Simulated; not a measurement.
Elastic-constant calculation of ZnAg

The run: elastic-constant calculation of ZnAg (Pm-3m, 2 atoms in the cell). Method and program: DFT, PBEsol, PAW with the program's default frozen-core files, scalar-relativistic; elastic constants from stresses of strained cells, no spin polarisation.

The structure derives from an entry of the Crystallography Open Database. It belongs to a series of runs on one base structure; here: ions clamped, PAW files. Figures and captions count atoms from 1; the log counts them from 0 in places.

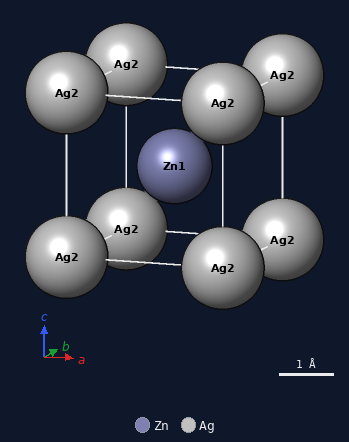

Fig. 1: The input geometry (spheres-only view of the cell of the calculation, seen slightly off an axis; atoms are numbered from 1 in the order of the input).

**The input**
```yaml
crystal:
  lattice:
    - [3.11707014281, 0.0, 0.0]
    - [0.0, 3.11707014281, 0.0]
    - [0.0, 0.0, 3.11707014281]
  atoms:
    - { symbol: Zn, position: [0.5, 0.5, 0.5] }
    - { symbol: Ag, position: [0.0, 0.0, 0.0] }
kpoints:
  mp_grid: { grid: [16, 16, 16] }
scf:
  occupations: { method: fermi_dirac, width: 0.05 }
hamiltonian:
  xc: pbesol
  pseudopotentials: { kind: paw }
elastic:
  mode: clamped_ion
  stencil: two_point
  amplitude: 0.005
```

Hardware: 1 thread of Arm Neoverse V1, 24 GiB of memory available, shared host.

Launched with:
```bash
dft run input.yaml --threads 1 --pin off --max-ram 2560MiB --backend cpu --events-out ev --progress --plain --runs-dir out
```

**The program's output**
```
Engine: dft, aarch64-unknown-linux-gnu
Pseudopotentials: kind: paw
Pseudopotential: Zn, paw, valence charge 12, recommended cutoff 420 eV (normal), Zn.paw
Pseudopotential: Ag, paw, valence charge 19, recommended cutoff 420 eV (normal), Ag.paw
Functional definition: PBEsol
  exchange = pbesol_x
  correlation = pbesol_c
Crystal: 2 atoms, lattice volume = 30.286 Å³
Basis set: ecut = 420 eV, 619 PW (Γ)
Bands: 20, of which v1, the nominal top of the filled ones, is band 16 counted from 1 (15 counted from 0)
Symmetry: 48 space group operations
Space group: Pm-3m (ITA 221), of the structure as read, at distance tolerance 3.1e-5 Å
k-points: 165 of 4096
Non-local potential: Zn, projectors of the file, l = 0: 2, l = 1: 2, l = 2: 3, l = 3: 1
Non-local potential: Ag, projectors of the file, l = 0: 3, l = 1: 2, l = 2: 2, l = 3: 1
PAW form: soft (Blöchl's): semilocal exchange-correlation on the pseudo side does not see the compensation charge
PAW frozen core: Zn, regenerated for the run's functional, and the local potential with it (the file was generated under x = pbe(κ = 0.804, μ = 0.2195149727645171), c = pbe(β = 0.06672455060314922))
PAW frozen core: Ag, regenerated for the run's functional, and the local potential with it (the file was generated under x = pbe(κ = 0.804, μ = 0.2195149727645171), c = pbe(β = 0.06672455060314922))
PAW one-centre angular grid: Zn, 590 points (default); XC on 64 Gauss nodes
PAW one-centre angular grid: Ag, 590 points (default); XC on 64 Gauss nodes
Initial density: superposition of atomic densities (neutral atoms: chi_scale 0, normalization atom), corrected by the library's trained network
Initial wavefunctions: pseudopotential atomic-orbital guess
Functional: x = pbesol(κ = 0.804, μ = 0.12345679012345678), c = pbesol(β = 0.046)
SCF iter   1: F=—  HF=-10803.289298 eV  |F-HF|=—  |Δ(HF+E_count)|=         —  Δρ=8.30e-3  dr2=1.76e-2  ethr=1.77e-3  ⟨swp⟩=5.6  Hψ=14002  notcnv=0
preconditioner: auto → none  [metal: Δε(μ)=0.063 eV  Ē_g=12.972 eV  σ=0.050 eV  W_gap=0.30  n_scr=6 (ndim 8)  ℏωp=32.4 eV  f_vac=0.000  D(μ)=0.62/eV (n_scr^D=0)  sad-step TF]
SCF iter   2: F=—  HF=-10803.285217 eV  |F-HF|=—  |Δ(HF+E_count)|=   4.08e-3  Δρ=1.84e-3  dr2=8.86e-4  ethr=5.69e-5  ⟨swp⟩=2.9  Hψ=7570  notcnv=0  defer=48
SCF iter   3: F=—  HF=-10803.285065 eV  |F-HF|=—  |Δ(HF+E_count)|=   1.53e-4  Δρ=1.66e-3  dr2=4.78e-4  ethr=2.86e-6  ⟨swp⟩=2.0  Hψ=5137  notcnv=0  defer=48
SCF iter   4: F=—  HF=-10803.284945 eV  |F-HF|=—  |Δ(HF+E_count)|=   1.19e-4  Δρ=3.83e-4  dr2=1.29e-5  ethr=1.54e-6  ⟨swp⟩=2.0  Hψ=5043  notcnv=0  defer=48
SCF iter   5: F=—  HF=-10803.284944 eV  |F-HF|=—  |Δ(HF+E_count)|=   1.30e-6  Δρ=1.46e-4  dr2=1.68e-6  ethr=4.16e-8  ⟨swp⟩=2.0  Hψ=5248  notcnv=0  defer=48
SCF iter   6: F=—  HF=-10803.284943 eV  |F-HF|=—  |Δ(HF+E_count)|=   5.99e-7  Δρ=2.70e-5  dr2=5.84e-8  ethr=5.42e-9  ⟨swp⟩=2.0  Hψ=5492  notcnv=0  defer=48
SCF iter   7: F=—  HF=-10803.284943 eV  |F-HF|=—  |Δ(HF+E_count)|=   2.86e-8  Δρ=2.71e-6  dr2=4.86e-10  ethr=1.89e-10  ⟨swp⟩=2.0  Hψ=5756  notcnv=0  defer=48
SCF iter   8: F=—  HF=-10803.284943 eV  |F-HF|=—  |Δ(HF+E_count)|=  9.46e-11  Δρ=2.10e-7  dr2=8.46e-12  ethr=1.57e-12  ⟨swp⟩=2.0  Hψ=4949  notcnv=0  defer=48
SCF iter   9: F=-10803.284943 eV  HF=-10803.284943 eV  |F-HF|=0.00e0  |Δ(HF+E_count)|=    0.00e0  Δρ=1.58e-8  dr2=5.17e-14  ethr=1.00e-12  ⟨swp⟩=4.5  Hψ=14256  notcnv=0
SCF 1 converged in 9 iterations: F = -10803.284943 eV  dr2 = 5.17e-14
  greatest PAW one-centre occupation: 1.001 electrons in one spin orbital (limit 2), on the Ag atom at site 1 (counted from 0), in its partial waves of l = 0
Crystal: 2 atoms, lattice volume = 30.134 Å³
Basis set: ecut = 420 eV, 611 PW (Γ)
Symmetry: 16 space group operations
k-points: 405 of 4096
Initial density: handed on by an earlier stage of this run
Initial wavefunctions: those handed on with the density
iter 1 solved again at ethr=5.82e-7 eV; its pass at ethr=3.10e-3 eV (dr2=1.80e-4 eV) is discarded
SCF iter   1: F=—  HF=-10803.284709 eV  |F-HF|=—  |Δ(HF+E_count)|=         —  Δρ=6.77e-4  dr2=1.67e-4  ethr=5.82e-7  ⟨swp⟩=2.0  Hψ=42359  notcnv=0  defer=90
preconditioner: auto → none  [metal: Δε(μ)=0.018 eV  Ē_g=13.060 eV  σ=0.050 eV  W_gap=0.09  n_scr=6 (ndim 8)  ℏωp=32.4 eV  f_vac=0.000  D(μ)=0.62/eV (n_scr^D=0)]
SCF iter   2: F=—  HF=-10803.284685 eV  |F-HF|=—  |Δ(HF+E_count)|=   2.38e-5  Δρ=5.45e-4  dr2=6.92e-5  ethr=5.38e-7  ⟨swp⟩=2.0  Hψ=13571  notcnv=0  defer=90
SCF iter   3: F=—  HF=-10803.284662 eV  |F-HF|=—  |Δ(HF+E_count)|=   2.29e-5  Δρ=1.25e-4  dr2=2.54e-6  ethr=2.23e-7  ⟨swp⟩=2.0  Hψ=10594  notcnv=0  defer=90
SCF iter   4: F=—  HF=-10803.284662 eV  |F-HF|=—  |Δ(HF+E_count)|=   1.13e-8  Δρ=7.11e-5  dr2=8.80e-7  ethr=8.20e-9  ⟨swp⟩=2.0  Hψ=12664  notcnv=0  defer=90
SCF iter   5: F=—  HF=-10803.284662 eV  |F-HF|=—  |Δ(HF+E_count)|=   3.28e-7  Δρ=9.49e-6  dr2=9.98e-9  ethr=2.84e-9  ⟨swp⟩=2.0  Hψ=10807  notcnv=0  defer=90
SCF iter   6: F=—  HF=-10803.284662 eV  |F-HF|=—  |Δ(HF+E_count)|=   2.99e-9  Δρ=1.62e-6  dr2=3.62e-10  ethr=3.22e-11  ⟨swp⟩=2.7  Hψ=13706  notcnv=0  defer=90
SCF iter   7: F=—  HF=-10803.284662 eV  |F-HF|=—  |Δ(HF+E_count)|=  2.73e-11  Δρ=1.18e-7  dr2=2.51e-12  ethr=1.17e-12  ⟨swp⟩=2.5  Hψ=12237  notcnv=0  defer=90
SCF iter   8: F=-10803.284662 eV  HF=-10803.284662 eV  |F-HF|=1.82e-12  |Δ(HF+E_count)|=  1.82e-12  Δρ=9.02e-9  dr2=7.31e-15  ethr=1.00e-12  ⟨swp⟩=3.0  Hψ=32570  notcnv=0
SCF 2 converged in 8 iterations: F = -10803.284662 eV  dr2 = 7.31e-15
Crystal: 2 atoms, lattice volume = 30.437 Å³
iter 1 solved again at ethr=6.58e-10 eV; its pass at ethr=3.10e-3 eV (dr2=2.04e-7 eV) is discarded
SCF iter   1: F=—  HF=-10803.284674 eV  |F-HF|=—  |Δ(HF+E_count)|=         —  Δρ=1.72e-4  dr2=2.04e-7  ethr=6.58e-10  ⟨swp⟩=2.2  Hψ=41675  notcnv=0  defer=86
preconditioner: auto → none  [metal: Δε(μ)=0.013 eV  Ē_g=12.983 eV  σ=0.050 eV  W_gap=0.07  n_scr=6 (ndim 8)  ℏωp=32.3 eV  f_vac=0.000  D(μ)=0.63/eV (n_scr^D=0)]
SCF iter   2: F=—  HF=-10803.284676 eV  |F-HF|=—  |Δ(HF+E_count)|=   2.53e-6  Δρ=8.60e-5  dr2=5.05e-8  ethr=6.58e-10  ⟨swp⟩=1.0  Hψ=8005  notcnv=0  defer=86
SCF iter   3: F=—  HF=-10803.284677 eV  |F-HF|=—  |Δ(HF+E_count)|=   8.44e-7  Δρ=4.39e-6  dr2=3.73e-9  ethr=1.63e-10  ⟨swp⟩=1.1  Hψ=8195  notcnv=0  defer=86
SCF iter   4: F=—  HF=-10803.284677 eV  |F-HF|=—  |Δ(HF+E_count)|=   1.59e-9  Δρ=5.65e-7  dr2=3.63e-11  ethr=1.20e-11  ⟨swp⟩=2.0  Hψ=12502  notcnv=0  defer=86
SCF iter   5: F=—  HF=-10803.284677 eV  |F-HF|=—  |Δ(HF+E_count)|=  1.82e-11  Δρ=2.57e-7  dr2=1.54e-11  ethr=1.17e-13 (applied; sched 1.00e-12)  ⟨swp⟩=2.2  Hψ=11929  notcnv=0  defer=92
SCF iter   6: F=—  HF=-10803.284677 eV  |F-HF|=—  |Δ(HF+E_count)|=  3.64e-12  Δρ=4.92e-8  dr2=2.47e-13  ethr=4.98e-14 (applied; sched 1.00e-12)  ⟨swp⟩=2.9  Hψ=14220  notcnv=0  defer=93
SCF iter   7: F=-10803.284677 eV  HF=-10803.284677 eV  |F-HF|=0.00e0  |Δ(HF+E_count)|=  1.82e-12  Δρ=1.19e-8  dr2=1.72e-14  ethr=1.00e-12  ⟨swp⟩=3.9  Hψ=24577  notcnv=0
SCF 3 converged in 7 iterations: F = -10803.284677 eV  dr2 = 1.72e-14
Symmetry: 8 space group operations
k-points: 657 of 4096
iter 1 solved again at ethr=8.43e-8 eV; its pass at ethr=3.10e-3 eV (dr2=2.61e-5 eV) is discarded
SCF iter   1: F=—  HF=-10803.284828 eV  |F-HF|=—  |Δ(HF+E_count)|=         —  Δρ=2.28e-4  dr2=4.58e-6  ethr=8.43e-8  ⟨swp⟩=2.2  Hψ=67706  notcnv=0  defer=145
preconditioner: auto → none  [metal: Δε(μ)=0.005 eV  Ē_g=13.024 eV  σ=0.050 eV  W_gap=0.03  n_scr=6 (ndim 8)  ℏωp=32.4 eV  f_vac=0.000  D(μ)=0.63/eV (n_scr^D=0)]
SCF iter   2: F=—  HF=-10803.284828 eV  |F-HF|=—  |Δ(HF+E_count)|=   6.07e-7  Δρ=1.02e-4  dr2=8.20e-7  ethr=1.48e-8  ⟨swp⟩=1.7  Hψ=18746  notcnv=0  defer=145
SCF iter   3: F=—  HF=-10803.284825 eV  |F-HF|=—  |Δ(HF+E_count)|=   2.44e-6  Δρ=9.40e-6  dr2=1.18e-8  ethr=2.64e-9  ⟨swp⟩=2.2  Hψ=20533  notcnv=0  defer=145
SCF iter   4: F=—  HF=-10803.284825 eV  |F-HF|=—  |Δ(HF+E_count)|=   8.92e-9  Δρ=9.51e-6  dr2=2.65e-8  ethr=3.80e-11  ⟨swp⟩=2.0  Hψ=23179  notcnv=0  defer=145
SCF iter   5: F=—  HF=-10803.284825 eV  |F-HF|=—  |Δ(HF+E_count)|=   7.56e-9  Δρ=6.74e-7  dr2=7.07e-11  ethr=3.80e-11  ⟨swp⟩=2.0  Hψ=20518  notcnv=0  defer=145
SCF iter   6: F=—  HF=-10803.284825 eV  |F-HF|=—  |Δ(HF+E_count)|=  2.55e-11  Δρ=2.59e-7  dr2=8.35e-12  ethr=2.28e-13 (applied; sched 1.00e-12)  ⟨swp⟩=2.0  Hψ=22929  notcnv=0  defer=154
SCF iter   7: F=—  HF=-10803.284825 eV  |F-HF|=—  |Δ(HF+E_count)|=  3.64e-12  Δρ=6.04e-8  dr2=3.57e-13  ethr=2.69e-14 (applied; sched 1.00e-12)  ⟨swp⟩=2.8  Hψ=24618  notcnv=0  defer=157
SCF iter   8: F=-10803.284825 eV  HF=-10803.284825 eV  |F-HF|=3.64e-12  |Δ(HF+E_count)|=    0.00e0  Δρ=7.44e-9  dr2=5.36e-15  ethr=1.00e-12  ⟨swp⟩=4.0  Hψ=44471  notcnv=0
SCF 4 converged in 8 iterations: F = -10803.284825 eV  dr2 = 5.36e-15
iter 1 solved again at ethr=1.80e-10 eV; its pass at ethr=3.10e-3 eV (dr2=5.59e-8 eV) is discarded
SCF iter   1: F=—  HF=-10803.284825 eV  |F-HF|=—  |Δ(HF+E_count)|=         —  Δρ=8.94e-5  dr2=5.60e-8  ethr=1.80e-10  ⟨swp⟩=2.4  Hψ=68353  notcnv=0  defer=137
SCF iter   2: F=—  HF=-10803.284825 eV  |F-HF|=—  |Δ(HF+E_count)|=   6.11e-7  Δρ=4.47e-5  dr2=1.36e-8  ethr=1.80e-10  ⟨swp⟩=1.0  Hψ=12983  notcnv=0  defer=137
SCF iter   3: F=—  HF=-10803.284825 eV  |F-HF|=—  |Δ(HF+E_count)|=   2.04e-7  Δρ=3.74e-6  dr2=3.68e-9  ethr=4.38e-11  ⟨swp⟩=2.3  Hψ=17606  notcnv=0  defer=137
SCF iter   4: F=—  HF=-10803.284825 eV  |F-HF|=—  |Δ(HF+E_count)|=  8.46e-10  Δρ=6.28e-7  dr2=3.13e-11  ethr=1.19e-11  ⟨swp⟩=2.1  Hψ=17333  notcnv=0  defer=137
SCF iter   5: F=—  HF=-10803.284825 eV  |F-HF|=—  |Δ(HF+E_count)|=  2.00e-11  Δρ=2.24e-7  dr2=6.84e-12  ethr=1.01e-13 (applied; sched 1.00e-12)  ⟨swp⟩=2.0  Hψ=20860  notcnv=0  defer=154
SCF iter   6: F=—  HF=-10803.284825 eV  |F-HF|=—  |Δ(HF+E_count)|=  1.82e-12  Δρ=3.33e-8  dr2=1.04e-13  ethr=2.21e-14 (applied; sched 1.00e-12)  ⟨swp⟩=2.0  Hψ=18901  notcnv=0  defer=156
SCF iter   7: F=-10803.284825 eV  HF=-10803.284825 eV  |F-HF|=3.64e-12  |Δ(HF+E_count)|=  1.82e-12  Δρ=6.01e-9  dr2=3.22e-15  ethr=1.00e-12  ⟨swp⟩=3.9  Hψ=40852  notcnv=0
SCF 5 converged in 7 iterations: F = -10803.284825 eV  dr2 = 3.22e-15
SCF converged after 9 iterations
Free energy (F): -10803.284943 eV
Harris-Foulkes:  -10803.284943 eV  (|F-HF|=0.00e0)
Internal energy: -10803.279966 eV  (E = F + TS)
E sigma→0 (E₀):  -10803.282455 eV
Entropy (-TS):   -0.004977 eV (-2.489 meV/atom)
Fermi energy:    15.593363 eV
--- Per-component energies (eV) ---
  E_band       = -176.926347
  E_kinetic    = 658.917111
  E_local      = -3681.643444  (includes V_loc(G=0)·N_el)
  E_nonlocal   = 694.600500
  E_hartree    = 1621.255419
  E_xc         = -320.611029
  E_vxc        = -288.530560  (∫ρ·V_xc dr)
  E_paw        = -5622.693423  (= ΣΔE_a)
  E_vpaw       = -802.780708  (= ΣTr[D̂ρ^β])
  E_aug_tail   = -0.000100  (compensation charges beyond the density's cutoff)
  E_ewald      = -4154.225094
  E_core_change = 1.120094  (= ΣΔE_core)
  E_smearing   = -0.004977  (= −TS)
  E_closure    = 0.000000  (closes the sum)
  Σ components = -10803.284943   (vs F -10803.284943, Δ=0.00e0)
--- Forces (eV/Å), atoms counted from 1 ---
  atom   1  Zn     0.00000000    -0.00000000     0.00000000
  atom   2  Ag    -0.00000000    -0.00000000     0.00000000
  max |Σ_I F_I| component: 3.77e-29 eV/Å
--- Stress (GPa, compression-positive) ---
        0.007604       0.000000       0.000000
        0.000000       0.007604       0.000000
        0.000000       0.000000       0.007604
  P = ⅓ Tr σ = 0.0076 GPa (0.076 kbar)
--- Band table (eV; the first three rows and the last of 165) ---
  k-point 0: bands = ["-77.0542", "-40.5299", "-40.5299", "-40.5299", "5.8151", "7.5721", "7.5721", "8.2433", "8.2433", "8.2433", "10.0554", "10.0554", "11.2541", "11.2541", "11.2541", "20.9822", "20.9822", "20.9822", "26.3831", "26.8845"]
  k-point 1: bands = ["-77.0541", "-40.5312", "-40.5298", "-40.5298", "5.8817", "7.5861", "7.5916", "8.2423", "8.2423", "8.2491", "10.0447", "10.0707", "11.2161", "11.2161", "11.2483", "20.4286", "21.0969", "21.0969", "26.5414", "26.8753"]
  k-point 2: bands = ["-77.0539", "-40.5350", "-40.5295", "-40.5295", "6.0793", "7.6268", "7.6473", "8.2395", "8.2395", "8.2656", "10.0136", "10.1147", "11.1103", "11.1103", "11.2318", "19.2101", "21.4328", "21.4328", "26.6293", "26.8492"]
  k-point 164: bands = ["-77.0488", "-40.5588", "-40.5588", "-40.5588", "7.9547", "7.9547", "7.9547", "8.5857", "8.5857", "9.2005", "9.2005", "9.2005", "11.6619", "11.6619", "17.4068", "19.7410", "19.7410", "19.7410", "20.4676", "20.4676"]
--- Elastic constants: 2 strain directions × 2 members + reference (group order 48) ---
  dense FFT box of the reference and of every strained cell: 24×24×24
  strains applied: 11, 23; error gains: componentwise 1.00 (the most a stress slope's error grows in a printed constant), spectral 1.73 (1 for all six strains in a standard setting)
  C = ∂σ_k/∂η_j (tension-positive GPa; Voigt order 11 22 33 23 13 12):
       116.487    114.580    114.580     -0.000     -0.000     -0.000
       114.580    116.487    114.580     -0.000     -0.000     -0.000
       114.580    114.580    116.487     -0.000     -0.000     -0.000
         0.000     -0.000     -0.000     50.860      0.000      0.000
         0.000      0.000     -0.000      0.000     50.860      0.000
        -0.000     -0.000     -0.000      0.000      0.000     50.860
  reference stress σ⁰ (GPa):     -0.008     -0.008     -0.008     -0.000     -0.000     -0.000
  C* (energy form; C + prestress term) asymmetry max|C*_kj − C*_jk| = 7.105e-14 GPa — a small one proves nothing (zero by symmetry where the batch's group is 432, −43m or m−3m); a large one is finite-difference/SCF noise where every solve meets its electron count
  moduli (Voigt/Reuss/Hill, GPa): K = 115.22/115.22/115.22   G = 30.90/2.32/16.61   E = 47.54   ν = 0.431
  mechanically stable: yes (min eigenvalue of sym C = 1.91 GPa)
  strain η (Voigt 11):  stress-route row diagonal C_11 = 116.49 GPa, energy-path curvature d²(F+E_count+ΔE)/dδ²/Ω₀ = 116.82 GPa
         δ    σ_11 (GPa)             F (eV)   n_scf  n_hpsi   n_pw
    -5.000e-3      -0.5916      -10803.2846618       8  154990    624
     5.000e-3       0.5732      -10803.2846769       7  127591    624
  strain η (Voigt 23):  stress-route row diagonal C_44 = 50.86 GPa, energy-path curvature d²(F+E_count+ΔE)/dδ²/Ω₀ = 50.93 GPa
         δ    σ_23 (GPa)             F (eV)   n_scf  n_hpsi   n_pw
    -5.000e-3      -0.2543      -10803.2848253       8  253224    624
     5.000e-3       0.2543      -10803.2848253       7  207408    624
```

**File elastic.tsv**
```
# convention: tension-positive GPa; Voigt order 11 22 33 23 13 12; engineering shear strains; stresses and constants hold the Pulay correction, whose part of sigma0, of c and of each member's stress the lines and columns named pulay_correction_..._gpa give (of
# sigma0_gpa = -7.6040939911e-3 -7.6040939910e-3 -7.6040939910e-3 -0.0000000000e0 -0.0000000000e0 -4.6322223661e-16
# pulay_correction_sigma0_gpa = -7.7486625664e-2 -7.7486625664e-2 -7.7486625664e-2 -0.0000000000e0 -0.0000000000e0 -2.2618273272e-20
# c_energy_asymmetry_gpa = 7.1054273576e-14
# group_order = 48
# error_gain_componentwise = 1.0000000000e0	error_gain_spectral = 1.7320508076e0
# k_voigt_gpa = 1.1521578637e2	k_reuss_gpa = 1.1521578637e2	k_hill_gpa = 1.1521578637e2
# g_voigt_gpa = 3.0897065826e1	g_reuss_gpa = 2.3182501864e0	g_hill_gpa = 1.6607658006e1
# youngs_gpa = 4.7538829219e1	poisson = 4.3123218221e-1
# min_eigenvalue_gpa = 1.9067475209e0	stable = true
# k	c_k1_gpa	c_k2_gpa	c_k3_gpa	c_k4_gpa	c_k5_gpa	c_k6_gpa	c_energy_k1_gpa	c_energy_k2_gpa	c_energy_k3_gpa	c_energy_k4_gpa	c_energy_k5_gpa	c_energy_k6_gpa	pulay_correction_c_k1_gpa	pulay_correction_c_k2_gpa	pulay_correction_c_k3_gpa	pulay_correction_c_k4_gpa	pu
```

**Key numbers**

```json
{"quantity": "outcome", "value": "converged"}
{"quantity": "space group (tolerance 0.01 Å)", "value": "Pm-3m (221)"}
{"quantity": "electrons treated", "value": "31"}
{"quantity": "free energy", "value": "−10803.2849 eV"}
{"quantity": "Fermi energy", "value": "15.593 eV"}
{"quantity": "pressure", "value": "0.01 GPa"}
{"quantity": "largest force (length of the vector)", "value": "under 0.001 eV/Å"}
{"quantity": "wall time", "value": "85 s"}
{"quantity": "peak memory", "value": "0.61 GiB"}
```
